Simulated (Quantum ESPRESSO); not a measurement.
**Collinear magnetic orders of FeGe with Quantum ESPRESSO**

A self-consistent run ends on one state, which hangs on the start. Several orders of FeGe are started in Quantum ESPRESSO and their energies compared.

Main program and level: Quantum ESPRESSO 7.5; PBE; plane waves with GBRV 1.5 PBE potentials, no spin-orbit coupling.

### 1. Set-up

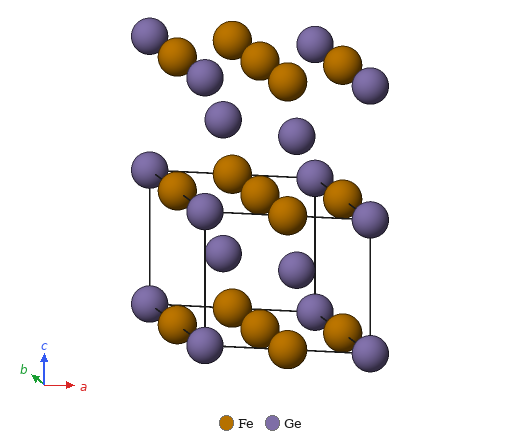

The starting structure, seen slightly off an axis (iron orange, germanium purple). 1×1×2 cells are drawn. Some periodic images of atoms are drawn too.

As a file:

```cif
data_structure
_symmetry_space_group_name_H-M 'P6/mmm'
_symmetry_Int_Tables_number 191
_cell_length_a 4.9976
_cell_length_b 4.9976
_cell_length_c 4.1158
_cell_angle_alpha 90.000
_cell_angle_beta 90.000
_cell_angle_gamma 120.000
_cell_volume 89.02
loop_
_atom_site_label
_atom_site_type_symbol
_atom_site_symmetry_multiplicity
_atom_site_Wyckoff_symbol
_atom_site_fract_x
_atom_site_fract_y
_atom_site_fract_z
_atom_site_occupancy
Fe1 Fe 3 f 0.50000 0.00000 0.00000 1
Ge1 Ge 1 a 0.00000 0.00000 0.00000 1
Ge2 Ge 2 d 0.33333 0.66667 0.50000 1
```

The cell comes from Materials Project 2023-11-01, a database of computed structures, and need not be the stable phase.

### 2. Start 1: ferro +++

The signs are those of the starting moments on the seeded atoms, the atoms that are given a moment.

The input, pw.in:

```
&CONTROL
  calculation = 'scf'
  prefix = 'pwscf'
  outdir = './tmp'
  pseudo_dir = './pseudo'
  disk_io = 'nowf'
/
&SYSTEM
  ibrav = 0
  celldm(1) = 8
  nat = 6
  ntyp = 2
  ecutwfc = 40
  ecutrho = 280
  nbnd = 61
  occupations = 'smearing'
  smearing = 'fd'
  degauss = 0.00734986
  nspin = 2
  starting_magnetization(1) = 0.175
  starting_magnetization(2) = 0
/
&ELECTRONS
  conv_thr = 1.2d-08
  electron_maxstep = 150
  mixing_beta = 0.3
/
ATOMIC_SPECIES
Fe     55.8450 fe_pbe_v1.5.uspp.F.UPF
Ge     72.6300 ge_pbe_v1.4.uspp.F.UPF
CELL_PARAMETERS alat
   1.1805124618065    0.0000000000000    0.0000000000000
  -0.5902562309033    1.0223537814049    0.0000000000000
   0.0000000000000    0.0000000000000    0.9722077182275
ATOMIC_POSITIONS crystal
Fe      0.5000000000    0.0000000000    0.0000000000
Fe      0.5000000000    0.5000000000    0.0000000000
Fe      0.0000000000    0.5000000000    0.0000000000
Ge      0.0000000000    0.0000000000    0.0000000000
Ge      0.3333333300    0.6666666700    0.5000000000
Ge      0.6666666700    0.3333333300    0.5000000000
K_POINTS automatic
8 8 8 0 0 0
```

Started as:

```sh
OMP_NUM_THREADS=1 mpirun -n 4 pw.x -nk 4 -in pw.in > pw.out
```

The program printed:

```text
Program PWSCF v.7.5 starts

     Message from routine setup:
     using ibrav=0 with symmetry is DISCOURAGED, use correct ibrav instead

     K-points division:     npool     =       4
     Subspace diagonalization in iterative solution of the eigenvalue problem:

     G-vector sticks info
     --------------------
     sticks:   dense  smooth     PW     G-vecs:    dense   smooth      PW
     Sum        1723     979    295                47519    20533    3383

     Using Slab Decomposition

     bravais-lattice index     =            0
     lattice parameter (alat)  =       8.0000  a.u.
     unit-cell volume          =     600.7597 (a.u.)^3
     number of atoms/cell      =            6
     number of atomic types    =            2
     number of electrons       =        90.00
     number of Kohn-Sham states=           61
     kinetic-energy cutoff     =      40.0000  Ry
     charge density cutoff     =     280.0000  Ry
     scf convergence threshold =      1.2E-08
     mixing beta               =       0.3000
     number of iterations used =            8  plain     mixing
     Exchange-correlation=  SLA  PW   PBX  PBC
                           (   1   4   3   4   0   0   0)

     celldm(1)=   8.000000  celldm(2)=   0.000000  celldm(3)=   0.000000
     celldm(4)=   0.000000  celldm(5)=   0.000000  celldm(6)=   0.000000

     crystal axes: (cart. coord. in units of alat)
               a(1) = (   1.180512   0.000000   0.000000 )
               a(2) = (  -0.590256   1.022354   0.000000 )
               a(3) = (   0.000000   0.000000   0.972208 )

     reciprocal axes: (cart. coord. in units 2 pi/alat)
               b(1) = (  0.847090  0.489067 -0.000000 )
               b(2) = (  0.000000  0.978135  0.000000 )
               b(3) = (  0.000000 -0.000000  1.028587 )

     PseudoPot. # 1 for Fe read from file:
     fe_pbe_v1.5.uspp.F.UPF
     Pseudo is Ultrasoft + core correction, Zval = 16.0
     Generated by new atomic code, or converted to UPF format
     Using radial grid of  861 points,  6 beta functions with:
                l(1) =   0
                l(2) =   0
                l(3) =   1
                l(4) =   1
                l(5) =   2
                l(6) =   2
     Q(r) pseudized with  8 coefficients,  rinner =    1.000   1.000   1.000
                                                       1.000   1.000

     PseudoPot. # 2 for Ge read from file:
     ge_pbe_v1.4.uspp.F.UPF
     Pseudo is Ultrasoft + core correction, Zval = 14.0
     Generated by new atomic code, or converted to UPF format
     Using radial grid of  873 points,  6 beta functions with:
                l(1) =   0
                l(2) =   0
                l(3) =   1
                l(4) =   1
                l(5) =   2
                l(6) =   2
     Q(r) pseudized with  8 coefficients,  rinner =    1.400   1.400   1.400
                                                       1.400   1.400

     atomic species   valence    mass     pseudopotential
     Fe               16.00    55.84500     Fe( 1.00)
     Ge               14.00    72.63000     Ge( 1.00)

     Starting magnetic structure
     atomic species   magnetization
     Fe              0.175
     Ge              0.000

     24 Sym. Ops., with inversion, found

   Cartesian axes

     site n.     atom                  positions (alat units)
         1        Fe     tau(   1) = (   0.5902562   0.0000000   0.0000000  )
         2        Fe     tau(   2) = (   0.2951281   0.5111769   0.0000000  )
         3        Fe     tau(   3) = (  -0.2951281   0.5111769   0.0000000  )
         4        Ge     tau(   4) = (   0.0000000   0.0000000   0.0000000  )
         5        Ge     tau(   5) = (  -0.0000000   0.6815692   0.4861039  )
         6        Ge     tau(   6) = (   0.5902562   0.3407846   0.4861039  )

     number of k points=    50  Fermi-Dirac smearing, width (Ry)=  0.0073
                       cart. coord. in units 2pi/alat
        k(    1) = (   0.0000000   0.0000000   0.0000000), wk =   0.0019531
        k(    2) = (   0.0000000   0.0000000   0.1285733), wk =   0.0039062
        k(    3) = (   0.0000000   0.0000000   0.2571467), wk =   0.0039062
        k(    4) = (   0.0000000   0.0000000   0.3857200), wk =   0.0039062
        k(    5) = (   0.0000000   0.0000000  -0.5142934), wk =   0.0019531
        [... 45 further k-points ...]

     Dense  grid:    47519 G-vectors     FFT dimensions: (  54,  54,  45)

     Smooth grid:    20533 G-vectors     FFT dimensions: (  40,  40,  32)

     Check: negative core charge=   -0.000030
     Generating pointlists ...
     new r_m :   0.2435 (alat units)  1.9478 (a.u.) for type    1
     new r_m :   0.2435 (alat units)  1.9478 (a.u.) for type    2

     Initial potential from superposition of free atoms

     starting charge      86.9974, renormalised to      90.0000
     Starting wfcs are   66 randomized atomic wfcs

     Self-consistent Calculation

     iteration #  1     ecut=    40.00 Ry     beta= 0.30
     Davidson diagonalization with overlap
     ethr =  1.00E-02,  avg # of iterations =  4.6

     total energy              =   -1391.50777387 Ry
     estimated scf accuracy    <       3.69707786 Ry

     total magnetization       =     4.65 Bohr mag/cell
     absolute magnetization    =     5.33 Bohr mag/cell

     iteration #  2     ecut=    40.00 Ry     beta= 0.30
     Davidson diagonalization with overlap
     ethr =  4.11E-03,  avg # of iterations =  2.1

     total energy              =   -1391.69999478 Ry
     estimated scf accuracy    <       2.77723391 Ry

     total magnetization       =     5.62 Bohr mag/cell
     absolute magnetization    =     6.24 Bohr mag/cell

     iteration #  3     ecut=    40.00 Ry     beta= 0.30
     Davidson diagonalization with overlap
     ethr =  3.09E-03,  avg # of iterations =  2.0

     total energy              =   -1391.97129571 Ry
     estimated scf accuracy    <       0.41295379 Ry

     total magnetization       =     5.06 Bohr mag/cell
     absolute magnetization    =     5.89 Bohr mag/cell

     [... further iterations left out ...]

     iteration # 12     ecut=    40.00 Ry     beta= 0.30
     Davidson diagonalization with overlap
     ethr =  4.18E-09,  avg # of iterations =  1.9

     total energy              =   -1392.04233970 Ry
     estimated scf accuracy    <       0.00000064 Ry

     total magnetization       =     4.42 Bohr mag/cell
     absolute magnetization    =     5.21 Bohr mag/cell

     iteration # 13     ecut=    40.00 Ry     beta= 0.30
     Davidson diagonalization with overlap
     ethr =  7.10E-10,  avg # of iterations =  2.8

     total energy              =   -1392.04234112 Ry
     estimated scf accuracy    <       0.00000012 Ry

     total magnetization       =     4.41 Bohr mag/cell
     absolute magnetization    =     5.20 Bohr mag/cell

     iteration # 14     ecut=    40.00 Ry     beta= 0.30
     Davidson diagonalization with overlap
     ethr =  1.35E-10,  avg # of iterations =  2.5

     total energy              =   -1392.04234139 Ry
     estimated scf accuracy    <       0.00000002 Ry

     total magnetization       =     4.41 Bohr mag/cell
     absolute magnetization    =     5.21 Bohr mag/cell

     iteration # 15     ecut=    40.00 Ry     beta= 0.30
     Davidson diagonalization with overlap
     ethr =  1.84E-11,  avg # of iterations =  2.4

     Magnetic moment per site  (integrated on atomic sphere of radius R)
     atom   1 (R=0.243)  charge= 14.5660  magn=  1.5780
     atom   2 (R=0.243)  charge= 14.5660  magn=  1.5780
     atom   3 (R=0.243)  charge= 14.5660  magn=  1.5780
     atom   4 (R=0.243)  charge= 11.8854  magn= -0.0774
     atom   5 (R=0.243)  charge= 11.9043  magn= -0.0518
     atom   6 (R=0.243)  charge= 11.9043  magn= -0.0518

     End of self-consistent calculation

     Number of k-points >= 100: set verbosity='high' to print the bands.

     the Fermi energy is    14.1462 ev

!    total energy              =   -1392.04234149 Ry
     estimated scf accuracy    <          7.7E-09 Ry
     smearing contrib. (-TS)   =      -0.01266282 Ry
     internal energy E=F+TS    =   -1392.02967866 Ry

     The total energy is F=E-TS. E is the sum of the following terms:
     one-electron contribution =    -813.15003433 Ry
     hartree contribution      =     475.11960528 Ry
     xc contribution           =    -262.72716520 Ry
     ewald contribution        =    -791.27208442 Ry

     total magnetization       =     4.41 Bohr mag/cell
     absolute magnetization    =     5.20 Bohr mag/cell

     convergence has been achieved in  15 iterations

=------------------------------------------------------------------------------=
   JOB DONE.
=------------------------------------------------------------------------------=
```

The job ended after 89 s (4 MPI ranks of Arm Neoverse V2, shared host; peak memory 0.72 GiB).

Spin moment in the atom's sphere by atom:

| atom | spin moment in the atom's sphere (μB) |
| --- | --- |
| Fe1 | 1.58 |
| Fe2 | 1.58 |
| Fe3 | 1.58 |
| Ge4 | -0.08 |
| Ge5 | -0.05 |
| Ge6 | -0.05 |

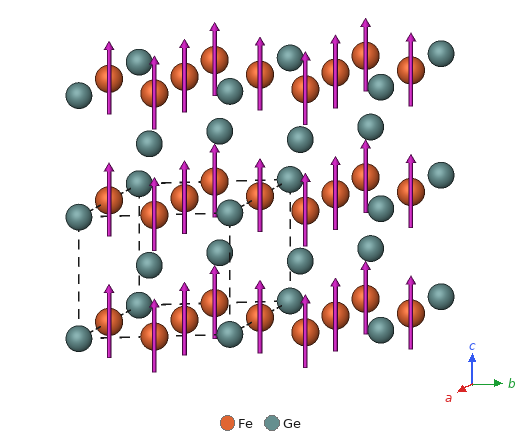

Spin moment in the atom's sphere as arrows, the longest 1.58 μB. Up and down stand for the sign. Arrows give size and sign along the axis of quantisation, drawn up and down the page. 1×2×2 cells are drawn. Some periodic images of atoms are drawn too.

This step gave:

- smearing term TS: 0.1723 eV
- magnetization: 4.41 μB
- absolute magnetization: 5.204 μB
- final state: ferromagnetic

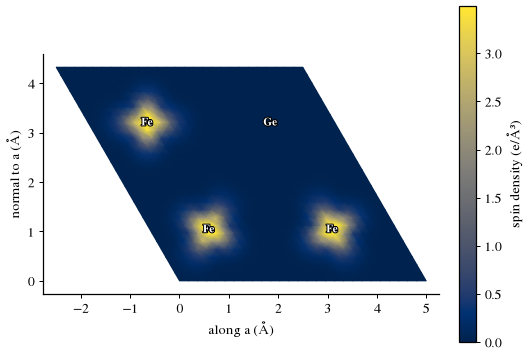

Spin density in the ab plane at fractional z = 0.000, with atoms of Fe and Ge within 0.2 Å of it. The map starts off the cell's origin, so that atoms lie inside it.

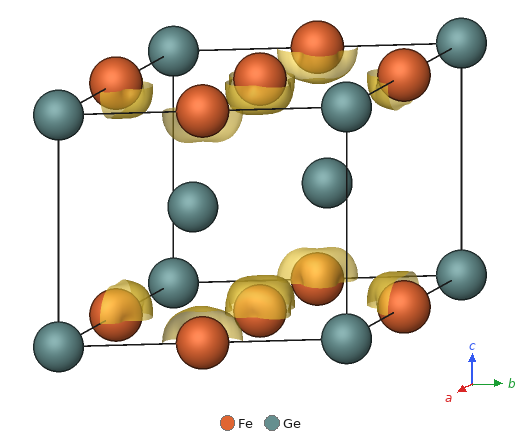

Surface of spin density = 0.32 e/Å³, which holds about 70 % of the integral of its size.

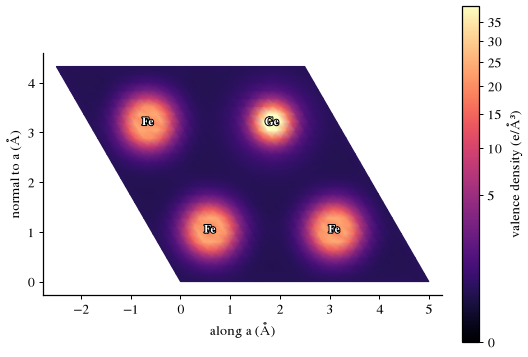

Valence density in the ab plane at fractional z = 0.000, with atoms of Fe and Ge within 0.2 Å of it. It is the smooth field of the valence electrons, not physical close to the nuclei. The map starts off the cell's origin, so that atoms lie inside it. The colour scale is stretched toward low values.

(Part 1 of 2 ends here.)

[Logs and program files are shortened in this print: banners, set-up blocks, solver, clock and traceback lines can be left out without a mark of their own.]

[Logs are printed without paths, hosts, clocks, repeated set-up lines and the standing remarks that a program may print on its own settings, such as how far it seeks lower states.]

[Hosts, paths, dates, database ids (printed as entryN), source tags and the programs' standing remarks are cut or masked in the printed files.]

[Where a cell is said to come from a database of computed structures, the database is the Materials Project.]
